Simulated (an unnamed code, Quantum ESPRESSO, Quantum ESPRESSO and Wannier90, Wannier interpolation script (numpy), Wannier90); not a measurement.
## MnSi: anomalous Hall and Nernst conductivities from Wannier functions

Wanted: a Wannier model of MnSi with spin–orbit coupling, checked against the run, and its Hall response.

Method: PBE, plane waves, spinors with spin–orbit coupling; Wannier interpolation, in Quantum ESPRESSO and Wannier90.

The database entry behind the starting cell differs from later determinations by our own check (0.1 to 0.3 % short, probably kX units), so it need not match the best structure at ambient conditions.

## (1) Set-up

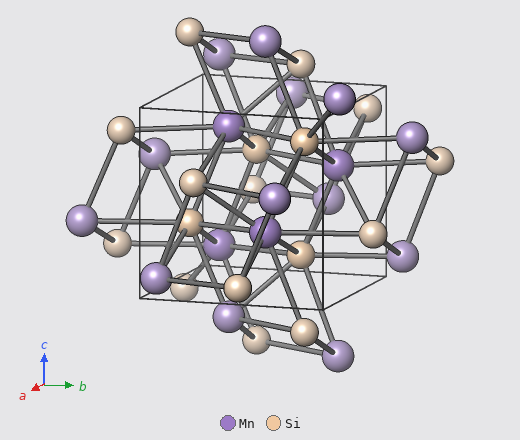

Start, viewed slightly off an axis; manganese light purple, silicon light orange. Some periodic images of atoms are drawn too.

The cell is taken from the Crystallography Open Database. 

## (2) SCF on spinors

Without spin–orbit coupling the anomalous Hall conductivity of a collinear magnet vanishes, so the run uses two-component states. It also sets the energy scale for the windows of the Wannier step. With the coupling on, the direction of the moments lowers the symmetry and decides which components may be finite.

Starting order: parallel moments, majority spin along (0.00, 0.00, 1.00).

scf.in

```
&control
  calculation = 'scf', prefix = 'w', outdir = './tmp', pseudo_dir = './pseudo'
/
&system
  ibrav = 0, nat = 8, ntyp = 2
  ecutwfc = 72
  occupations = 'smearing', smearing = 'fd', degauss = 0.003675
  nbnd = 139
  noncolin = .true., lspinorb = .true.
  starting_magnetization(1) = 0.350, angle1(1) = 0.0000, angle2(1) = 0.0000
/
&electrons
  conv_thr = 1e-09, mixing_beta = 0.4, mixing_mode = 'plain', electron_maxstep = 100
/
CELL_PARAMETERS angstrom
 4.54800000 0.00000000 0.00000000
 0.00000000 4.54800000 0.00000000
 0.00000000 0.00000000 4.54800000
ATOMIC_SPECIES
 Mn 1.0 Mn.upf
 Si 1.0 Si.upf
ATOMIC_POSITIONS crystal
 Mn 0.13800000 0.13800000 0.13800000
 Mn 0.36200000 0.86200000 0.63800000
 Mn 0.63800000 0.36200000 0.86200000
 Mn 0.86200000 0.63800000 0.36200000
 Si 0.84600000 0.84600000 0.84600000
 Si 0.65400000 0.15400000 0.34600000
 Si 0.34600000 0.65400000 0.15400000
 Si 0.15400000 0.34600000 0.65400000
K_POINTS automatic
 4 4 4 0 0 0
```

On the command line:

```console
OMP_NUM_THREADS=1 mpirun -n 8 pw.x -nk 8 -in scf.in > scf.out
```

What it wrote:

```text
[excerpt: banner, timings and solver notes left out]
Program PWSCF v.7.5 starts
     bravais-lattice index     =            0
     lattice parameter (alat)  =       8.5945  a.u.
     unit-cell volume          =     634.8308 (a.u.)^3
     number of atoms/cell      =            8
     number of atomic types    =            2
     number of electrons       =        76.00
     number of Kohn-Sham states=          139
     kinetic-energy cutoff     =      72.0000  Ry
     charge density cutoff     =     288.0000  Ry
     scf convergence threshold =      1.0E-09
     mixing beta               =       0.4000
     number of iterations used =            8  plain     mixing
     Exchange-correlation= PBE
                           (   1   4   3   4   0   0   0)
     Noncollinear calculation with spin-orbit
     celldm(1)=   8.594474  celldm(2)=   0.000000  celldm(3)=   0.000000
     celldm(4)=   0.000000  celldm(5)=   0.000000  celldm(6)=   0.000000
     crystal axes: (cart. coord. in units of alat)
               a(1) = (   1.000000   0.000000   0.000000 )
               a(2) = (   0.000000   1.000000   0.000000 )
               a(3) = (   0.000000   0.000000   1.000000 )
     reciprocal axes: (cart. coord. in units 2 pi/alat)
               b(1) = (  1.000000  0.000000  0.000000 )
               b(2) = (  0.000000  1.000000  0.000000 )
               b(3) = (  0.000000  0.000000  1.000000 )
     PseudoPot. # 1 for Mn read from file:
     ./pseudo/Mn.upf
     Pseudo is Norm-conserving + core correction, Zval = 15.0
     Generated using ONCVPSP code by D. R. Hamann
     PseudoPot. # 2 for Si read from file:
     ./pseudo/Si.upf
     Pseudo is Norm-conserving + core correction, Zval =  4.0
     Generated using ONCVPSP code by D. R. Hamann
     atomic species   valence    mass     pseudopotential
     Mn               15.00     1.00000     Mn( 1.00)
     Si                4.00     1.00000     Si( 1.00)
      4 Sym. Ops. (no inversion) found ( 3 have fractional translation)
   Cartesian axes
     site n.     atom                  positions (alat units)
         1        Mn     tau(   1) = (   0.1380000   0.1380000   0.1380000  )
         2        Mn     tau(   2) = (   0.3620000   0.8620000   0.6380000  )
         3        Mn     tau(   3) = (   0.6380000   0.3620000   0.8620000  )
         4        Mn     tau(   4) = (   0.8620000   0.6380000   0.3620000  )
         5        Si     tau(   5) = (   0.8460000   0.8460000   0.8460000  )
         6        Si     tau(   6) = (   0.6540000   0.1540000   0.3460000  )
[... cut ...]
    31.8256  31.8257  31.8845
          k = 0.5000 0.5000-0.2500 (  6536 PWs)   bands (ev):
   -63.8947 -63.8947 -63.8863 -63.8863 -62.7623 -62.7623 -62.7536 -62.7536
   -33.3148 -33.3148 -33.3111 -33.3111 -33.0186 -33.0186 -32.9869 -32.9869
   -32.2627 -32.2627 -32.2588 -32.2588 -31.6193 -31.6193 -31.6181 -31.6181
   -31.2989 -31.2989 -31.2845 -31.2845 -31.0358 -31.0358 -31.0251 -31.0251
     6.0463   6.0463   6.0958   6.0958   7.0458   7.0458   7.0458   7.0458
     9.7514   9.7514   9.8381   9.8381  10.8394  10.8394  11.0053  11.0053
    12.6231  12.6231  12.7670  12.7670  13.1982  13.1982  13.2502  13.2502
    13.3270  13.3270  13.5720  13.5720  13.9706  13.9706  14.3989  14.3989
    14.4436  14.4436  14.6690  14.6690  14.7895  14.7895  15.0371  15.0371
    15.4369  15.4369  15.6585  15.6585  15.7357  15.7357  16.1959  16.1959
    16.2725  16.2725  16.7099  16.7099  17.0394  17.0394  17.5405  17.5405
    19.1571  19.1571  19.5139  19.5139  20.2195  20.2195  20.7358  20.7358
    21.5074  21.5074  21.6193  21.6193  22.2849  22.2849  22.4535  22.4535
    22.5014  22.5014  22.7408  22.7408  23.7589  23.7589  23.9915  23.9915
    25.4892  25.4892  25.6919  25.6919  25.7691  25.7691  25.9465  25.9465
    27.1107  27.1107  27.3054  27.3054  27.6592  27.6592  27.7653  27.7653
    29.6152  29.6152  29.8302  29.8302  30.0656  30.0656  30.0872  30.0872
    31.8330  31.8330  31.8779
     the Fermi energy is    15.8441 ev
!    total energy              =    -905.27145097 Ry
     estimated scf accuracy    <          1.2E-10 Ry
     smearing contrib. (-TS)   =      -0.00276492 Ry
     internal energy E=F+TS    =    -905.26868606 Ry
     The total energy is F=E-TS. E is the sum of the following terms:
     one-electron contribution =    -439.74066255 Ry
     hartree contribution      =     263.90049667 Ry
     xc contribution           =    -159.19718582 Ry
     ewald contribution        =    -570.23133436 Ry
     total magnetization       =     0.00     0.00     4.18 Bohr mag/cell
     absolute magnetization    =     4.98 Bohr mag/cell
     convergence has been achieved in  22 iterations
     XML data file, charge density, pseudopotentials, collected wavefunctions
     Called by init_run:
     Called by electrons:
     Called by c_bands:
     Called by *egterg:
     Called by h_psi:
                                        0.00s GPU  (     435 calls)
     General routines
     Parallel routines
=------------------------------------------------------------------------------=
   JOB DONE.
=------------------------------------------------------------------------------=
=------------------------------------------------------------------------------=
   JOB DONE.
=------------------------------------------------------------------------------=
```

Elapsed: 8.7 min, on 8 MPI ranks of Arm Neoverse V1, shared host; 70 min of CPU time.

This step gave:

```
Fermi energy           : 15.84 eV
magnetization          : 0, 0, 4.18 μB
absolute magnetization : 4.98 μB
```

Spin moment in the sphere by atom:

| atom | x (μB) | y (μB) | z (μB) | size |
| --- | --- | --- | --- | --- |
| Mn1 | 0.00 | 0.00 | 1.08 | 1.08 |
| Mn2 | 0.00 | 0.00 | 1.08 | 1.08 |
| Mn3 | 0.00 | 0.00 | 1.08 | 1.08 |
| Mn4 | 0.00 | 0.00 | 1.08 | 1.08 |
| Si5 | 0.00 | 0.00 | -0.05 | 0.05 |
| Si6 | 0.00 | 0.00 | -0.05 | 0.05 |
| Si7 | 0.00 | 0.00 | -0.05 | 0.05 |
| Si8 | 0.00 | 0.00 | -0.05 | 0.05 |

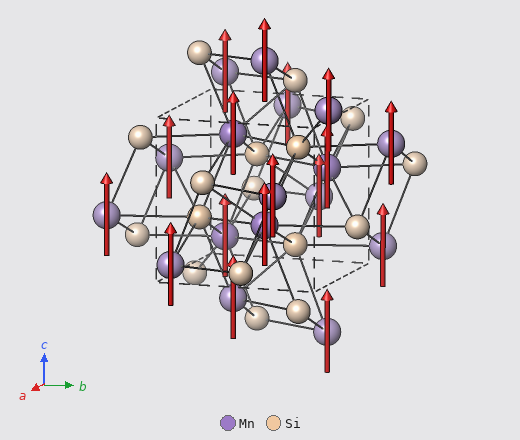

Spin moment in the sphere as arrows, the longest 1.08 μB. Some periodic images of atoms are drawn too.

The largest moment ends at 1.1 μB, far under the largest typed one.

## (3) Reference path

A path that lies mostly off the mesh serves as the test of the interpolation.

bands.in

```
&control
  calculation = 'bands', prefix = 'w', outdir = './tmp', pseudo_dir = './pseudo', verbosity = 'low'
/
&system
  ibrav = 0, nat = 8, ntyp = 2
  ecutwfc = 72
  occupations = 'smearing', smearing = 'fd', degauss = 0.003675
  nbnd = 139
  noncolin = .true., lspinorb = .true.
  starting_magnetization(1) = 0.350, angle1(1) = 0.0000, angle2(1) = 0.0000
/
&electrons
  conv_thr = 1e-09, mixing_beta = 0.4, mixing_mode = 'plain', electron_maxstep = 100, diago_full_acc = .true.
/
CELL_PARAMETERS angstrom
 4.54800000 0.00000000 0.00000000
 0.00000000 4.54800000 0.00000000
 0.00000000 0.00000000 4.54800000
ATOMIC_SPECIES
 Mn 1.0 Mn.upf
 Si 1.0 Si.upf
ATOMIC_POSITIONS crystal
 Mn 0.13800000 0.13800000 0.13800000
 Mn 0.36200000 0.86200000 0.63800000
 Mn 0.63800000 0.36200000 0.86200000
 Mn 0.86200000 0.63800000 0.36200000
 Si 0.84600000 0.84600000 0.84600000
 Si 0.65400000 0.15400000 0.34600000
 Si 0.34600000 0.65400000 0.15400000
 Si 0.15400000 0.34600000 0.65400000
K_POINTS crystal_b
6
 0.00000000 0.00000000 0.00000000 10
 0.00000000 0.50000000 0.00000000 10
 0.50000000 0.50000000 0.00000000 10
 0.00000000 0.00000000 0.00000000 10
 0.50000000 0.50000000 0.50000000 10
 0.00000000 0.50000000 0.00000000 10
```

On the command line:

```console
OMP_NUM_THREADS=1 mpirun -n 8 pw.x -nk 8 -in bands.in > bands.out
```

What it wrote:

```text
[excerpt: banner, timings and solver notes left out]
[banner, memory and clock lines left out]
     bravais-lattice index     =            0
     lattice parameter (alat)  =       8.5945  a.u.
     unit-cell volume          =     634.8308 (a.u.)^3
     number of atoms/cell      =            8
     number of atomic types    =            2
     number of electrons       =        76.00
     number of Kohn-Sham states=          139
     kinetic-energy cutoff     =      72.0000  Ry
     charge density cutoff     =     288.0000  Ry
     Exchange-correlation= PBE
[...]
18.1570  18.1570  18.6894  18.6894  20.4361  20.4361  20.5125  20.5125
    20.7287  20.7287  21.0368  21.0368  21.0465  21.0465  21.3457  21.3457
    21.6533  21.6533  21.9131  21.9131  22.5266  22.5266  22.7631  22.7631
    24.7737  24.7737  24.8329  24.8329  26.9773  26.9773  27.0822  27.0822
    27.2239  27.2239  27.3366  27.3366  29.4287  29.4287  29.4702  29.4702
    30.5248  30.5248  30.5952  30.5952  31.3542  31.3542  31.3755  31.3755
    32.1966  32.1966  32.2095
     XML data file, pseudopotentials, collected wavefunctions
                                        0.00s GPU  (     304 calls)
                                        0.00s GPU  (     304 calls)
```

Elapsed: 5.3 min, on 8 MPI ranks; 43 min of CPU time.

## (4) States on the Wannier mesh

This interface needs every point of a uniform mesh, without symmetry, and many empty states for the outer window.

nscf.in

```
&control
  calculation = 'nscf', prefix = 'w', outdir = './tmp', pseudo_dir = './pseudo', verbosity = 'low'
/
&system
  ibrav = 0, nat = 8, ntyp = 2
  ecutwfc = 72
  occupations = 'smearing', smearing = 'fd', degauss = 0.003675
  nbnd = 242
  noncolin = .true., lspinorb = .true.
  starting_magnetization(1) = 0.350, angle1(1) = 0.0000, angle2(1) = 0.0000
  nosym = .true., noinv = .true.
/
&electrons
  conv_thr = 1e-09, mixing_beta = 0.4, mixing_mode = 'plain', electron_maxstep = 100, diago_full_acc = .true.
/
CELL_PARAMETERS angstrom
 4.54800000 0.00000000 0.00000000
 0.00000000 4.54800000 0.00000000
 0.00000000 0.00000000 4.54800000
ATOMIC_SPECIES
 Mn 1.0 Mn.upf
 Si 1.0 Si.upf
ATOMIC_POSITIONS crystal
 Mn 0.13800000 0.13800000 0.13800000
 Mn 0.36200000 0.86200000 0.63800000
 Mn 0.63800000 0.36200000 0.86200000
 Mn 0.86200000 0.63800000 0.36200000
 Si 0.84600000 0.84600000 0.84600000
 Si 0.65400000 0.15400000 0.34600000
 Si 0.34600000 0.65400000 0.15400000
 Si 0.15400000 0.34600000 0.65400000
K_POINTS crystal
27
 0.0000000000 0.0000000000 0.0000000000 0.03703704
 0.0000000000 0.0000000000 0.3333333333 0.03703704
 0.0000000000 0.0000000000 0.6666666667 0.03703704
 ... (the rest of the uniform mesh)
```

On the command line:

```console
OMP_NUM_THREADS=1 mpirun -n 8 pw.x -nk 8 -in nscf.in > nscf.out
```

What it wrote:

```text
[excerpt: banner, timings and solver notes left out]
[banner, memory and clock lines left out]
     bravais-lattice index     =            0
     lattice parameter (alat)  =       8.5945  a.u.
     unit-cell volume          =     634.8308 (a.u.)^3
     number of atoms/cell      =            8
     number of atomic types    =            2
     number of electrons       =        76.00
     number of Kohn-Sham states=          242
     kinetic-energy cutoff     =      72.0000  Ry
     charge density cutoff     =     288.0000  Ry
[...]
49.3221  49.3322  50.2641  50.4028  50.5902  50.7123  50.8770  50.9767
    51.3861  51.5429  51.5458  51.6201  52.4817  52.5117  52.5207  52.5927
    52.9372  53.0038  53.5713  53.6770  53.8314  53.9200  54.1153  54.2132
    54.2516  54.3937  54.7099  54.7827  54.9633  55.0562  55.5254  55.6693
    55.7110  55.8420
     the Fermi energy is    15.8064 ev
     (compare with:    15.8441 eV, computed in scf)
     XML data file, pseudopotentials, collected wavefunctions
                                        0.00s GPU  (     159 calls)
                                        0.00s GPU  (     159 calls)
```

Wall time 6.1 min (8 MPI ranks); 49 min of CPU time.

## (5) Overlaps, projections and spin matrices

Overlaps between neighbouring points give spreads and the position operator; the spin matrices serve the spin current.

pw2wan.in

```
&inputpp
  outdir = './tmp', prefix = 'w', seedname = 'w'
  write_mmn = .true., write_amn = .true., write_spn = .true., spn_formatted = .true.
/
```

On the command line:

```console
OMP_NUM_THREADS=1 mpirun -n 8 pw2wannier90.x -in pw2wan.in > pw2wannier90.out
```

What it wrote:

```text
[excerpt: banner, timings and solver notes left out]
[banner, memory and clock lines left out]
     Reading nscf_save data
     ./tmp/w.save/
     IMPORTANT: XC functional enforced from input :
     Exchange-correlation= PBE
                           (   1   4   3   4   0   0   0)
     Any further DFT definition will be discarded
     Please, verify this is what you really want
     Reading collected, re-writing distributed wavefunctions
      Spin CASE ( non-collinear )
  Wannier mode is: standalone
  -----------------
  *** Reading nnkp
  -----------------
[...]
0.138000    0.138000    0.138000  1  1  1    1.000000
[... cut ...]
  *** Compute  A projections
  Number of local k points =       27
  AMN calculated
  ---------------
  *** Compute  M
  ---------------
  Number of local k points =       27
  MMN calculated
  ------------------
  *** Compute  Spin
  ------------------
  Number of local k points =       27
  SPIN calculated
  *** Orbital terms are not computed
  *** SHC terms are not computed
  ----------------
  *** Write bands
  ----------------
  *** Plot info is not printed
  *** Parity info is not printed
  ------------
  *** Stop pp
  ------------
     Internal routines:
     Internal routines:
```

The job ended after 50 s (8 MPI ranks; 6.7 min of CPU time).

## (6) Subspace and localisation

Wannier90 first disentangles the subspace, then fixes the gauge.

w.win

```
num_wann = 104
num_bands = 210
exclude_bands = 1-32
dis_win_max = 55.01
dis_froz_max = 17.84
dis_num_iter = 200
dis_conv_tol = 1e-7
dis_mix_ratio = 0.8
num_iter = 200
conv_tol = 1e-6
conv_window = 4
num_print_cycles = 50
guiding_centres = true
spinors = true
spn_formatted = true
write_u_matrices = true
begin projections
f=0.138000,0.138000,0.138000:s;p;d
f=0.362000,0.862000,0.638000:s;p;d
f=0.638000,0.362000,0.862000:s;p;d
f=0.862000,0.638000,0.362000:s;p;d
f=0.846000,0.846000,0.846000:s;p
f=0.654000,0.154000,0.346000:s;p
f=0.346000,0.654000,0.154000:s;p
f=0.154000,0.346000,0.654000:s;p
end projections
begin unit_cell_cart
ang
 4.54800000 0.00000000 0.00000000
 0.00000000 4.54800000 0.00000000
 0.00000000 0.00000000 4.54800000
end unit_cell_cart
begin atoms_frac
Mn 0.13800000 0.13800000 0.13800000
Mn 0.36200000 0.86200000 0.63800000
Mn 0.63800000 0.36200000 0.86200000
Mn 0.86200000 0.63800000 0.36200000
Si 0.84600000 0.84600000 0.84600000
Si 0.65400000 0.15400000 0.34600000
Si 0.34600000 0.65400000 0.15400000
Si 0.15400000 0.34600000 0.65400000
end atoms_frac
mp_grid = 3 3 3
begin kpoints
 0.0000000000 0.0000000000 0.0000000000
 0.0000000000 0.0000000000 0.3333333333
 0.0000000000 0.0000000000 0.6666666667
 ... (the rest of the uniform mesh)
end kpoints
```

On the command line:

```console
OMP_NUM_THREADS=1 mpirun -n 8 wannier90.x w > wannier90.out
```

What it wrote:

```text
[excerpt: banners, tables of k-points and intermediate centres left out]
                                    SYSTEM
                                    ------
                              Lattice Vectors (Ang)
                    a_1     4.548000   0.000000   0.000000
                    a_2     0.000000   4.548000   0.000000
                    a_3     0.000000   0.000000   4.548000
                   Unit Cell Volume:      94.07221  (Ang^3)
                        Reciprocal-Space Vectors (Ang^-1)
                    b_1     1.381527   0.000000   0.000000
                    b_2     0.000000   1.381527   0.000000
                    b_3     0.000000   0.000000   1.381527
 *----------------------------------------------------------------------------*
 |   Site       Fractional Coordinate          Cartesian Coordinate (Ang)     |
 +----------------------------------------------------------------------------+
 | mn   1   0.13800   0.13800   0.13800   |    0.62762   0.62762   0.62762    |
 | mn   2   0.36200   0.86200   0.63800   |    1.64638   3.92038   2.90162    |
 | mn   3   0.63800   0.36200   0.86200   |    2.90162   1.64638   3.92038    |
 | mn   4   0.86200   0.63800   0.36200   |    3.92038   2.90162   1.64638    |
 | si   1   0.84600   0.84600   0.84600   |    3.84761   3.84761   3.84761    |
[... cut ...]
  WF centre and spread   86  (  2.320050,  1.146311,  1.644595 )     0.61801769
  WF centre and spread   87  (  2.891265,  0.054722,  1.123913 )     0.63779189
  WF centre and spread   88  (  2.905412,  0.047031,  1.128317 )     0.61708245
  WF centre and spread   89  (  1.106561,  3.441436,  1.167272 )     0.64601683
  WF centre and spread   90  (  1.098356,  3.447798,  1.166275 )     0.64495987
  WF centre and spread   91  (  1.123933,  2.891153,  0.054757 )     0.63774051
  WF centre and spread   92  (  1.129689,  2.897903,  0.045752 )     0.61900979
  WF centre and spread   93  (  2.219259,  3.424033,  0.617202 )     0.63763058
  WF centre and spread   94  (  2.227950,  3.420311,  0.629405 )     0.61801769
  WF centre and spread   95  (  1.656735,  2.328722,  1.150087 )     0.63779189
  WF centre and spread   96  (  1.642588,  2.321031,  1.145683 )     0.61708245
  WF centre and spread   97  (  1.167439,  1.106564,  3.441272 )     0.64601683
  WF centre and spread   98  (  1.175644,  1.100202,  3.440275 )     0.64495987
  WF centre and spread   99  (  1.150067,  1.656847,  2.328757 )     0.63774052
  WF centre and spread  100  (  1.144311,  1.650097,  2.319752 )     0.61900979
  WF centre and spread  101  (  0.054741,  1.123967,  2.891202 )     0.63763058
  WF centre and spread  102  (  0.046050,  1.127689,  2.903405 )     0.61801769
  WF centre and spread  103  (  0.617265,  2.219278,  3.424087 )     0.63779189
  WF centre and spread  104  (  0.631412,  2.226969,  3.419683 )     0.61708244
  Sum of centres and spreads (236.496000,236.496000,236.496000 )    79.38912703
         Spreads (Ang^2)       Omega I      =    68.172751611
        ================       Omega D      =     0.001542426
                               Omega OD     =    11.214833423
    Final Spread (Ang^2)       Omega Total  =    79.389127460
 Writing checkpoint file w.chk... done
 *---------------------------------------------------------------------------*
 |                               PLOTTING                                    |
 *---------------------------------------------------------------------------*
 *===========================================================================*
 *===========================================================================*
 All done: wannier90 exiting
```

Wannier90's subspace iteration was stopped at its cap, which is common practice; the check of the interpolation is the first test of the model.

This step gave:

| Property | Result |
| --- | --- |
| gauge-invariant spread | 68.17 Å² |
| diagonal spread | 0.001542 Å² |
| off-diagonal spread | 11.21 Å² |
| total spread | 79.39 Å² |

(Continued in part 2 of 4.)

[Logs and program files are shortened in this print: banners, set-up blocks, solver, clock and traceback lines can be left out without a mark of their own.]

[Logs are printed without paths, hosts, clocks, repeated set-up lines and the standing remarks that a program may print on its own settings, such as how far it seeks lower states.]

[Hosts, paths, dates, database ids (printed as entryN), source tags and the programs' standing remarks are cut or masked in the printed files.]

[Where a cell is said to come from a database of computed structures, the database is the Materials Project.]

[Lattice constants of own cells that a recipe calls measured were typed without a cited source.]
